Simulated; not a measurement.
# BH4 (doublet): PBE, r2SCAN, PBE0, B3LYP over a scan of the distance H1–H2 along a hydrogen transfer, cc-pVDZ

Aim: run BH4 (doublet) with these functionals over a scan of the distance H1–H2 along a hydrogen transfer, and hold them against the top wave-function level at the same points.

Program: an electronic-structure code, Gaussian basis. Level of theory: cc-pVDZ, all electrons in the functionals. These are calculated values, not measurements.

To be run: PBE, r2SCAN, PBE0, B3LYP, at 0.693 Å; 0.745 Å; 0.817 Å; 0.890 Å; 0.962 Å; 1.034 Å; 1.106 Å; 1.179 Å; 1.251 Å.

2 further runs of the same task are left out: 2 for a known fault of the program.

## 1. The system

The geometry derives from fragments relaxed apart (PBE0/def2-TZVP) and kept rigid, so it is no stationary point. A hydrogen atom is moved between rigid fragments.

5 atoms, charge 0, spin multiplicity 2.

Atoms are counted from 1 here; the program's logs count them from 0.

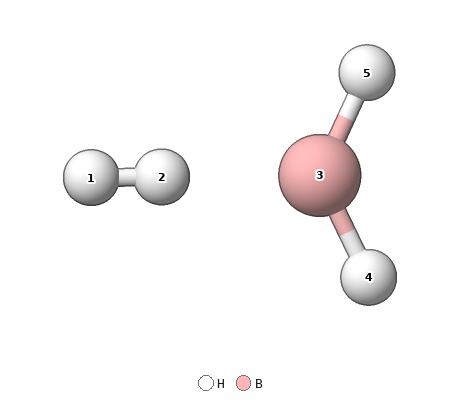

The structure; hydrogen white, boron pink; atoms are numbered from 1 in the order of the file.

No dispersion term is added. B3LYP takes the VWN-RPA correlation.

The geometry shown and the zero of energy belong to the point 0.745 Å. The yardstick, FCI, and other wave-function levels (R restricted, U unrestricted, valence and pair active spaces) come from earlier runs.

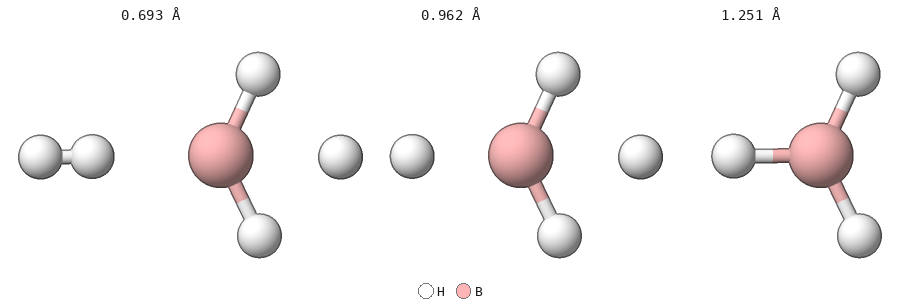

Three points of the scan; sticks are drawn by distance.

## 2. PBE, 0.693 Å

File in.yaml:

```yaml
crystal:
  periodic: [false, false, false]
  atoms:
    - {symbol: H, position_ang: [-2.208390, 0.000000, 0.000000]}
    - {symbol: H, position_ang: [-1.515390, 0.000000, 0.000000]}
    - {symbol: B, position_ang: [0.212610, 0.000000, 0.000000]}
    - {symbol: H, position_ang: [0.721683, 0.000000, 1.077008]}
    - {symbol: H, position_ang: [0.721683, 0.000000, -1.077008]}
basis:
  gaussian: {orbitals: cc-pVDZ}
magnetization: {spin_polarized: true, initial_magnetization: 1}
hamiltonian: {xc: {name: PBE}}
output: {orbitals: {seedname: orbitals}}
```

Command:

```
dft run in.yaml --threads 1 --pin off --events-out ev --progress --plain --max-ram 4096MiB --backend cpu
```

Log, cut to the lines that bear on the results:

```text
Functional definition: PBE
  name "PBE"
  cite "Perdew, Burke & Ernzerhof, Phys. Rev. Lett. 77, 3865 (1996) doi:10.1103/PhysRevLett.77.3865"
  parent pbe
[...]
386 factors; their error is unknown
[...]
mean field -735.14795801 eV, -27.0161891556 hartree, gradient 8.3e-6 eV, S^2 0.752706; 4 other end points of the search recorded, 0 dependent functions left out
reference -735.14798666 eV, -27.0161902087 hartree; 5, 4 occupied and 29, 30 virtual orbitals, 386 factors
Total energy: -735.14798666 eV, -27.0161902087 hartree
```

It took 0.79 s on 1 thread of AMD EPYC 7R13, shared host.

From the report: ⟨S²⟩ of the determinant 0.753 (pure doublet: 0.75).

## 3. PBE, 0.745 Å

File in.yaml:

```yaml
crystal:
  periodic: [false, false, false]
  atoms:
    - {symbol: H, position_ang: [-2.211922, 0.000000, 0.000000]}
    - {symbol: H, position_ang: [-1.466922, 0.000000, 0.000000]}
    - {symbol: B, position_ang: [0.209078, 0.000000, 0.000000]}
    - {symbol: H, position_ang: [0.718151, 0.000000, 1.077008]}
    - {symbol: H, position_ang: [0.718152, 0.000000, -1.077008]}
basis:
  gaussian: {orbitals: cc-pVDZ}
magnetization: {spin_polarized: true, initial_magnetization: 1}
hamiltonian: {xc: {name: PBE}}
output: {orbitals: {seedname: orbitals}}
```

Same command.

Log, cut to the lines that bear on the results:

```text
Functional definition: PBE
  name "PBE"
  cite "Perdew, Burke & Ernzerhof, Phys. Rev. Lett. 77, 3865 (1996) doi:10.1103/PhysRevLett.77.3865"
  parent pbe
[...]
386 factors; their error is unknown
[...]
mean field -735.31467215 eV, -27.0223157871 hartree, gradient 8.5e-6 eV, S^2 0.753188; 4 other end points of the search recorded, 0 dependent functions left out
reference -735.31470157 eV, -27.0223168685 hartree; 5, 4 occupied and 29, 30 virtual orbitals, 386 factors
Total energy: -735.31470157 eV, -27.0223168685 hartree
```

Wall time 0.91 s (1 thread of AMD EPYC 7R13, shared host).

From the report: ⟨S²⟩ of the determinant 0.753 (pure doublet: 0.75).

## 4. PBE, 0.817 Å

File in.yaml:

```yaml
crystal:
  periodic: [false, false, false]
  atoms:
    - {symbol: H, position_ang: [-2.216811, 0.000000, 0.000000]}
    - {symbol: H, position_ang: [-1.399811, 0.000000, 0.000000]}
    - {symbol: B, position_ang: [0.204189, 0.000000, 0.000000]}
    - {symbol: H, position_ang: [0.713262, 0.000000, 1.077008]}
    - {symbol: H, position_ang: [0.713262, 0.000000, -1.077008]}
basis:
  gaussian: {orbitals: cc-pVDZ}
magnetization: {spin_polarized: true, initial_magnetization: 1}
hamiltonian: {xc: {name: PBE}}
output: {orbitals: {seedname: orbitals}}
```

Launched as before.

Log, cut to the lines that bear on the results:

```text
Functional definition: PBE
  name "PBE"
  cite "Perdew, Burke & Ernzerhof, Phys. Rev. Lett. 77, 3865 (1996) doi:10.1103/PhysRevLett.77.3865"
  parent pbe
[...]
386 factors; their error is unknown
[...]
mean field -735.42422889 eV, -27.0263419232 hartree, gradient 8.3e-6 eV, S^2 0.753941; 4 other end points of the search recorded, 0 dependent functions left out
reference -735.42425936 eV, -27.0263430429 hartree; 5, 4 occupied and 29, 30 virtual orbitals, 386 factors
Total energy: -735.42425936 eV, -27.0263430429 hartree
```

It took 0.85 s on 1 thread of AMD EPYC 7R13, shared host.

From the report: ⟨S²⟩ of the determinant 0.754 (pure doublet: 0.75).

From 0.745 Å: -10.6 kJ/mol.

## 5. PBE, 0.890 Å

File in.yaml:

```yaml
crystal:
  periodic: [false, false, false]
  atoms:
    - {symbol: H, position_ang: [-2.221768, 0.000000, 0.000000]}
    - {symbol: H, position_ang: [-1.331768, 0.000000, 0.000000]}
    - {symbol: B, position_ang: [0.199232, 0.000000, 0.000000]}
    - {symbol: H, position_ang: [0.708305, 0.000000, 1.077008]}
    - {symbol: H, position_ang: [0.708305, 0.000000, -1.077008]}
basis:
  gaussian: {orbitals: cc-pVDZ}
magnetization: {spin_polarized: true, initial_magnetization: 1}
hamiltonian: {xc: {name: PBE}}
output: {orbitals: {seedname: orbitals}}
```

Same command.

Log, cut to the lines that bear on the results:

```text
Functional definition: PBE
  name "PBE"
  cite "Perdew, Burke & Ernzerhof, Phys. Rev. Lett. 77, 3865 (1996) doi:10.1103/PhysRevLett.77.3865"
  parent pbe
[...]
386 factors; their error is unknown
[...]
mean field -735.46588409 eV, -27.0278727237 hartree, gradient 8.2e-6 eV, S^2 0.754551; 4 other end points of the search recorded, 0 dependent functions left out
reference -735.46591536 eV, -27.0278738727 hartree; 5, 4 occupied and 29, 30 virtual orbitals, 386 factors
Total energy: -735.46591536 eV, -27.0278738727 hartree
```

Run time: 0.86 s. Hardware: 1 thread of AMD EPYC 7R13, shared host.

From the report: ⟨S²⟩ of the determinant 0.755 (pure doublet: 0.75).

From 0.745 Å: -14.6 kJ/mol.

## 6. PBE, 0.962 Å

File in.yaml:

```yaml
crystal:
  periodic: [false, false, false]
  atoms:
    - {symbol: H, position_ang: [-2.226658, 0.000000, 0.000000]}
    - {symbol: H, position_ang: [-1.264658, 0.000000, 0.000000]}
    - {symbol: B, position_ang: [0.194342, 0.000000, 0.000000]}
    - {symbol: H, position_ang: [0.703415, 0.000000, 1.077008]}
    - {symbol: H, position_ang: [0.703416, 0.000000, -1.077008]}
basis:
  gaussian: {orbitals: cc-pVDZ}
magnetization: {spin_polarized: true, initial_magnetization: 1}
hamiltonian: {xc: {name: PBE}}
output: {orbitals: {seedname: orbitals}}
```

Same command.

Log, cut to the lines that bear on the results:

```text
Functional definition: PBE
  name "PBE"
  cite "Perdew, Burke & Ernzerhof, Phys. Rev. Lett. 77, 3865 (1996) doi:10.1103/PhysRevLett.77.3865"
  parent pbe
[...]
386 factors; their error is unknown
[...]
mean field -735.48753912 eV, -27.0286685311 hartree, gradient 2.0e-5 eV, S^2 0.754694; 4 other end points of the search recorded, 0 dependent functions left out
reference -735.48757084 eV, -27.0286696969 hartree; 5, 4 occupied and 29, 30 virtual orbitals, 386 factors
Total energy: -735.48757084 eV, -27.0286696969 hartree
```

Wall time 0.73 s (1 thread of AMD EPYC 7R13, shared host).

From the report: ⟨S²⟩ of the determinant 0.755 (pure doublet: 0.75).

From 0.745 Å: -16.7 kJ/mol.

## 7. PBE, 1.034 Å

File in.yaml:

```yaml
crystal:
  periodic: [false, false, false]
  atoms:
    - {symbol: H, position_ang: [-2.231547, 0.000000, 0.000000]}
    - {symbol: H, position_ang: [-1.197547, 0.000000, 0.000000]}
    - {symbol: B, position_ang: [0.189453, 0.000000, 0.000000]}
    - {symbol: H, position_ang: [0.698526, 0.000000, 1.077008]}
    - {symbol: H, position_ang: [0.698526, 0.000000, -1.077008]}
basis:
  gaussian: {orbitals: cc-pVDZ}
magnetization: {spin_polarized: true, initial_magnetization: 1}
hamiltonian: {xc: {name: PBE}}
output: {orbitals: {seedname: orbitals}}
```

Launched as before.

Log, cut to the lines that bear on the results:

```text
Functional definition: PBE
  name "PBE"
  cite "Perdew, Burke & Ernzerhof, Phys. Rev. Lett. 77, 3865 (1996) doi:10.1103/PhysRevLett.77.3865"
  parent pbe
[...]
386 factors; their error is unknown
[...]
mean field -735.50991276 eV, -27.0294907474 hartree, gradient 2.0e-5 eV, S^2 0.754287; 4 other end points of the search recorded, 0 dependent functions left out
reference -735.50994470 eV, -27.0294919210 hartree; 5, 4 occupied and 29, 30 virtual orbitals, 386 factors
Total energy: -735.50994470 eV, -27.0294919210 hartree
```

Wall time 0.73 s (1 thread of AMD EPYC 7R13, shared host).

From the report: ⟨S²⟩ of the determinant 0.754 (pure doublet: 0.75).

From 0.745 Å: -18.8 kJ/mol.

## 8. PBE, 1.106 Å

File in.yaml:

```yaml
crystal:
  periodic: [false, false, false]
  atoms:
    - {symbol: H, position_ang: [-2.236436, 0.000000, 0.000000]}
    - {symbol: H, position_ang: [-1.130436, 0.000000, 0.000000]}
    - {symbol: B, position_ang: [0.184564, 0.000000, 0.000000]}
    - {symbol: H, position_ang: [0.693637, 0.000000, 1.077008]}
    - {symbol: H, position_ang: [0.693637, 0.000000, -1.077008]}
basis:
  gaussian: {orbitals: cc-pVDZ}
magnetization: {spin_polarized: true, initial_magnetization: 1}
hamiltonian: {xc: {name: PBE}}
output: {orbitals: {seedname: orbitals}}
```

Launched as before.

Log, cut to the lines that bear on the results:

```text
Functional definition: PBE
  name "PBE"
  cite "Perdew, Burke & Ernzerhof, Phys. Rev. Lett. 77, 3865 (1996) doi:10.1103/PhysRevLett.77.3865"
  parent pbe
[...]
386 factors; their error is unknown
[...]
mean field -735.52868351 eV, -27.0301805598 hartree, gradient 1.4e-5 eV, S^2 0.753527; 4 other end points of the search recorded, 0 dependent functions left out
reference -735.52871555 eV, -27.0301817372 hartree; 5, 4 occupied and 29, 30 virtual orbitals, 386 factors
Total energy: -735.52871555 eV, -27.0301817372 hartree
```

It took 0.7 s on 1 thread of AMD EPYC 7R13, shared host.

From the report: ⟨S²⟩ of the determinant 0.754 (pure doublet: 0.75).

From 0.745 Å: -20.6 kJ/mol.

## 9. PBE, 1.179 Å

File in.yaml:

```yaml
crystal:
  periodic: [false, false, false]
  atoms:
    - {symbol: H, position_ang: [-2.241394, 0.000000, 0.000000]}
    - {symbol: H, position_ang: [-1.062394, 0.000000, 0.000000]}
    - {symbol: B, position_ang: [0.179606, 0.000000, 0.000000]}
    - {symbol: H, position_ang: [0.688679, 0.000000, 1.077008]}
    - {symbol: H, position_ang: [0.688680, 0.000000, -1.077008]}
basis:
  gaussian: {orbitals: cc-pVDZ}
magnetization: {spin_polarized: true, initial_magnetization: 1}
hamiltonian: {xc: {name: PBE}}
output: {orbitals: {seedname: orbitals}}
```

The command is unchanged.

Log, cut to the lines that bear on the results:

```text
Functional definition: PBE
  name "PBE"
  cite "Perdew, Burke & Ernzerhof, Phys. Rev. Lett. 77, 3865 (1996) doi:10.1103/PhysRevLett.77.3865"
  parent pbe
[...]
386 factors; their error is unknown
[...]
mean field -735.51976619 eV, -27.0298528542 hartree, gradient 1.1e-5 eV, S^2 0.752693; 3 other end points of the search recorded, 0 dependent functions left out
reference -735.51979831 eV, -27.0298540346 hartree; 5, 4 occupied and 29, 30 virtual orbitals, 386 factors
Total energy: -735.51979831 eV, -27.0298540346 hartree
```

Run time: 0.73 s. Hardware: 1 thread of AMD EPYC 7R13, shared host.

From the report: ⟨S²⟩ of the determinant 0.753 (pure doublet: 0.75).

From 0.745 Å: -19.8 kJ/mol.

## 10. PBE, 1.251 Å

File in.yaml:

```yaml
crystal:
  periodic: [false, false, false]
  atoms:
    - {symbol: H, position_ang: [-2.246283, 0.000000, 0.000000]}
    - {symbol: H, position_ang: [-0.995283, 0.000000, 0.000000]}
    - {symbol: B, position_ang: [0.174717, 0.000000, 0.000000]}
    - {symbol: H, position_ang: [0.683790, 0.000000, 1.077008]}
    - {symbol: H, position_ang: [0.683790, 0.000000, -1.077008]}
basis:
  gaussian: {orbitals: cc-pVDZ}
magnetization: {spin_polarized: true, initial_magnetization: 1}
hamiltonian: {xc: {name: PBE}}
output: {orbitals: {seedname: orbitals}}
```

Same command.

Log, cut to the lines that bear on the results:

```text
Functional definition: PBE
  name "PBE"
  cite "Perdew, Burke & Ernzerhof, Phys. Rev. Lett. 77, 3865 (1996) doi:10.1103/PhysRevLett.77.3865"
  parent pbe
[...]
386 factors; their error is unknown
[...]
mean field -735.44409161 eV, -27.0270718647 hartree, gradient 1.8e-5 eV, S^2 0.751997; 3 other end points of the search recorded, 0 dependent functions left out
reference -735.44412382 eV, -27.0270730484 hartree; 5, 4 occupied and 29, 30 virtual orbitals, 386 factors
Total energy: -735.44412382 eV, -27.0270730484 hartree
```

Wall time 0.72 s (1 thread of AMD EPYC 7R13, shared host).

From the report: ⟨S²⟩ of the determinant 0.752 (pure doublet: 0.75).

From 0.745 Å: -12.5 kJ/mol.

## 11. r2SCAN, 0.693 Å

File in.yaml:

```yaml
crystal:
  periodic: [false, false, false]
  atoms:
    - {symbol: H, position_ang: [-2.208390, 0.000000, 0.000000]}
    - {symbol: H, position_ang: [-1.515390, 0.000000, 0.000000]}
    - {symbol: B, position_ang: [0.212610, 0.000000, 0.000000]}
    - {symbol: H, position_ang: [0.721683, 0.000000, 1.077008]}
    - {symbol: H, position_ang: [0.721683, 0.000000, -1.077008]}
basis:
  gaussian: {orbitals: cc-pVDZ}
magnetization: {spin_polarized: true, initial_magnetization: 1}
hamiltonian: {xc: {name: r2SCAN}}
output: {forces: true}
```

The command is unchanged.

Log:

```text
Functional definition: r2SCAN
  name "r2SCAN"
  cite "Furness, Kaplan, Ning, Perdew & Sun, J. Phys. Chem. Lett. 11, 8208 (2020) doi:10.1021/acs.jpclett.0c02405"
  cite "Furness, Kaplan, Ning, Perdew & Sun, J. Phys. Chem. Lett. 11, 9248 (2020) doi:10.1021/acs.jpclett.0c03077"
  parent r2scan
  parameter k0 = 0.174
  parameter k1 = 0.065
  parameter a1 = 4.9479
  exchange = r2scan_x(k0 = k0, k1 = k1, a1 = a1)
  correlation = r2scan_c
386 factors; their error is unknown
mean field evaluation 1: about -735.6573 eV, gradient 7.9e0 eV
mean field evaluation 2: about -736.1345 eV, gradient 3.1e0 eV
mean field evaluation 4: about -736.2139 eV, gradient 1.7e-1 eV
mean field evaluation 8: about -736.1985 eV, gradient 1.1e-2 eV
mean field evaluation 16: about -736.1985 eV, gradient 2.4e-5 eV
mean field evaluation 32: about -735.4467 eV, gradient 5.4e0 eV
mean field -736.19854871 eV, -27.0547976519 hartree, gradient 9.3e-6 eV, S^2 0.756024; 4 other end points of the search recorded, 0 dependent functions left out
the calculation of the forces begins
reference -736.19855842 eV, -27.0547980085 hartree; 5, 4 occupied and 29, 30 virtual orbitals, 386 factors
Total energy: -736.19855842 eV, -27.0547980085 hartree
Atom 0 at    -2.208390     0.000000     0.000000 Å, force    -4.838898    -0.000000    -0.000000 eV/Å
Atom 1 at    -1.515390     0.000000     0.000000 Å, force     3.779750     0.000000    -0.000000 eV/Å
Atom 2 at     0.212610     0.000000     0.000000 Å, force     0.624039     0.000000     0.000000 eV/Å
Atom 3 at     0.721683     0.000000     1.077008 Å, force     0.217554     0.000000     0.246320 eV/Å
Atom 4 at     0.721683     0.000000    -1.077008 Å, force     0.217554     0.000000    -0.246320 eV/Å
Dipole moment:     0.101792     0.000000    -0.000000 e Å
```

Run time: 2 s. Hardware: 1 thread of AMD EPYC 7R13, shared host.

From the report: ⟨S²⟩ of the determinant 0.756 (pure doublet: 0.75).

## 12. r2SCAN, 0.745 Å

File in.yaml:

```yaml
crystal:
  periodic: [false, false, false]
  atoms:
    - {symbol: H, position_ang: [-2.211922, 0.000000, 0.000000]}
    - {symbol: H, position_ang: [-1.466922, 0.000000, 0.000000]}
    - {symbol: B, position_ang: [0.209078, 0.000000, 0.000000]}
    - {symbol: H, position_ang: [0.718151, 0.000000, 1.077008]}
    - {symbol: H, position_ang: [0.718152, 0.000000, -1.077008]}
basis:
  gaussian: {orbitals: cc-pVDZ}
magnetization: {spin_polarized: true, initial_magnetization: 1}
hamiltonian: {xc: {name: r2SCAN}}
```

The command is unchanged.

Log, cut to the lines that bear on the results:

```text
Functional definition: r2SCAN
  name "r2SCAN"
  cite "Furness, Kaplan, Ning, Perdew & Sun, J. Phys. Chem. Lett. 11, 8208 (2020) doi:10.1021/acs.jpclett.0c02405"
  cite "Furness, Kaplan, Ning, Perdew & Sun, J. Phys. Chem. Lett. 11, 9248 (2020) doi:10.1021/acs.jpclett.0c03077"
  parent r2scan
[...]
386 factors; their error is unknown
[...]
mean field -736.34332824 eV, -27.0601182013 hartree, gradient 1.1e-5 eV, S^2 0.757022; 4 other end points of the search recorded, 0 dependent functions left out
reference -736.34333802 eV, -27.0601185608 hartree; 5, 4 occupied and 29, 30 virtual orbitals, 386 factors
Total energy: -736.34333802 eV, -27.0601185608 hartree
```

Run time: 1.8 s. Hardware: 1 thread of AMD EPYC 7R13, shared host.

From the report: ⟨S²⟩ of the determinant 0.757 (pure doublet: 0.75).

## 13. r2SCAN, 0.817 Å

File in.yaml:

```yaml
crystal:
  periodic: [false, false, false]
  atoms:
    - {symbol: H, position_ang: [-2.216811, 0.000000, 0.000000]}
    - {symbol: H, position_ang: [-1.399811, 0.000000, 0.000000]}
    - {symbol: B, position_ang: [0.204189, 0.000000, 0.000000]}
    - {symbol: H, position_ang: [0.713262, 0.000000, 1.077008]}
    - {symbol: H, position_ang: [0.713262, 0.000000, -1.077008]}
basis:
  gaussian: {orbitals: cc-pVDZ}
magnetization: {spin_polarized: true, initial_magnetization: 1}
hamiltonian: {xc: {name: r2SCAN}}
```

Same command.

Log, cut to the lines that bear on the results:

```text
Functional definition: r2SCAN
  name "r2SCAN"
  cite "Furness, Kaplan, Ning, Perdew & Sun, J. Phys. Chem. Lett. 11, 8208 (2020) doi:10.1021/acs.jpclett.0c02405"
  cite "Furness, Kaplan, Ning, Perdew & Sun, J. Phys. Chem. Lett. 11, 9248 (2020) doi:10.1021/acs.jpclett.0c03077"
  parent r2scan
[...]
386 factors; their error is unknown
[...]
mean field -736.42760447 eV, -27.0632152957 hartree, gradient 3.8e-6 eV, S^2 0.758512; 4 other end points of the search recorded, 0 dependent functions left out
reference -736.42761427 eV, -27.0632156559 hartree; 5, 4 occupied and 29, 30 virtual orbitals, 386 factors
Total energy: -736.42761427 eV, -27.0632156559 hartree
```

It took 1.6 s on 1 thread of AMD EPYC 7R13, shared host.

From the report: ⟨S²⟩ of the determinant 0.759 (pure doublet: 0.75).

From 0.745 Å: -8.1 kJ/mol.

## 14. r2SCAN, 0.890 Å

File in.yaml:

```yaml
crystal:
  periodic: [false, false, false]
  atoms:
    - {symbol: H, position_ang: [-2.221768, 0.000000, 0.000000]}
    - {symbol: H, position_ang: [-1.331768, 0.000000, 0.000000]}
    - {symbol: B, position_ang: [0.199232, 0.000000, 0.000000]}
    - {symbol: H, position_ang: [0.708305, 0.000000, 1.077008]}
    - {symbol: H, position_ang: [0.708305, 0.000000, -1.077008]}
basis:
  gaussian: {orbitals: cc-pVDZ}
magnetization: {spin_polarized: true, initial_magnetization: 1}
hamiltonian: {xc: {name: r2SCAN}}
```

Same command.

Log, cut to the lines that bear on the results:

```text
Functional definition: r2SCAN
  name "r2SCAN"
  cite "Furness, Kaplan, Ning, Perdew & Sun, J. Phys. Chem. Lett. 11, 8208 (2020) doi:10.1021/acs.jpclett.0c02405"
  cite "Furness, Kaplan, Ning, Perdew & Sun, J. Phys. Chem. Lett. 11, 9248 (2020) doi:10.1021/acs.jpclett.0c03077"
  parent r2scan
[...]
386 factors; their error is unknown
[...]
mean field -736.45282563 eV, -27.0641421562 hartree, gradient 1.6e-5 eV, S^2 0.759592; 4 other end points of the search recorded, 0 dependent functions left out
reference -736.45283535 eV, -27.0641425133 hartree; 5, 4 occupied and 29, 30 virtual orbitals, 386 factors
Total energy: -736.45283535 eV, -27.0641425133 hartree
```

Run time: 1.7 s. Hardware: 1 thread of AMD EPYC 7R13, shared host.

From the report: ⟨S²⟩ of the determinant 0.760 (pure doublet: 0.75).

From 0.745 Å: -10.6 kJ/mol.

## 15. r2SCAN, 0.962 Å

File in.yaml:

```yaml
crystal:
  periodic: [false, false, false]
  atoms:
    - {symbol: H, position_ang: [-2.226658, 0.000000, 0.000000]}
    - {symbol: H, position_ang: [-1.264658, 0.000000, 0.000000]}
    - {symbol: B, position_ang: [0.194342, 0.000000, 0.000000]}
    - {symbol: H, position_ang: [0.703415, 0.000000, 1.077008]}
    - {symbol: H, position_ang: [0.703416, 0.000000, -1.077008]}
basis:
  gaussian: {orbitals: cc-pVDZ}
magnetization: {spin_polarized: true, initial_magnetization: 1}
hamiltonian: {xc: {name: r2SCAN}}
```

The command is unchanged.

Log, cut to the lines that bear on the results:

```text
Functional definition: r2SCAN
  name "r2SCAN"
  cite "Furness, Kaplan, Ning, Perdew & Sun, J. Phys. Chem. Lett. 11, 8208 (2020) doi:10.1021/acs.jpclett.0c02405"
  cite "Furness, Kaplan, Ning, Perdew & Sun, J. Phys. Chem. Lett. 11, 9248 (2020) doi:10.1021/acs.jpclett.0c03077"
  parent r2scan
[...]
386 factors; their error is unknown
[...]
mean field -736.46998437 eV, -27.0647727283 hartree, gradient 1.7e-5 eV, S^2 0.759610; 4 other end points of the search recorded, 0 dependent functions left out
reference -736.46999397 eV, -27.0647730812 hartree; 5, 4 occupied and 29, 30 virtual orbitals, 386 factors
Total energy: -736.46999397 eV, -27.0647730812 hartree
```

Wall time 1.5 s (1 thread of AMD EPYC 7R13, shared host).

From the report: ⟨S²⟩ of the determinant 0.760 (pure doublet: 0.75).

From 0.745 Å: -12.2 kJ/mol.

[end of part 1 of 3]
